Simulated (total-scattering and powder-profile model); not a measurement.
# How far must one measure? G(r) of BN and the range of Q

BN (space group P6₃mc, No. 186); a = 2.536 Å and c = 4.199 Å. G(r) was computed from the structure for X-rays, with the data cut at Q = 8, 16 and 25 Å⁻¹.

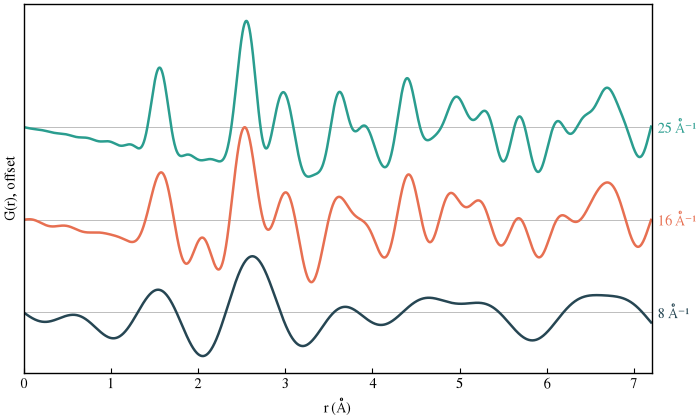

Two distances can be told apart only if they differ by about π/Q_max, which is 0.39 Å at 8 Å⁻¹ and 0.13 Å at 25 Å⁻¹. Thermal motion sets another limit: the pairs at the first distance alone give a peak about 0.19 Å wide, however far the data go. The cut also leaves ripples around every peak, with a period of about 2π/Q_max, 0.79 Å in the lowest curve. They are no distances, though they look like small peaks.
